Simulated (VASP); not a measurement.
# W₂B₅: density of states

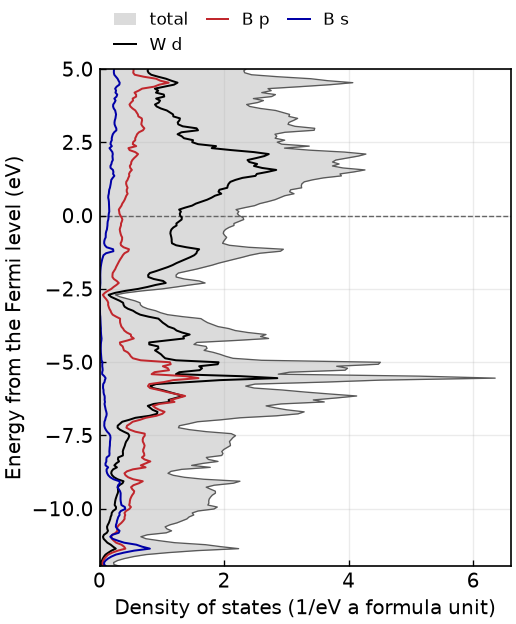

W₂B₅ (space group R3̄m, No. 166); a = 3.090 Å and c = 21.408 Å. Computed with optB86b-vdW in VASP (15 × 15 × 15 k-points). The cell was relaxed with optB86b-vdW. Zero is the Fermi level.

At the Fermi level there are 2.2 states per eV and formula unit; within 0.3 eV of it the states are mostly W d (about 60 %), then B p (15 %). Free of electron–phonon enhancement, the electronic heat capacity that goes with it has γ = 5.3 mJ/(mol K²). The curves by orbital and the shares of the total count only what lies inside spheres round the atoms; the rest lies between them. No spin–orbit coupling is included, which for W changes the states noticeably.

Run time: 86 s on 4 MPI ranks of Intel Xeon 6975P-C (Granite Rapids), shared host (VASP, SCF and DOS, optB86b-vdW, B5W2, 7 atoms, k-mesh 15×15×15, cutoff 420 eV).
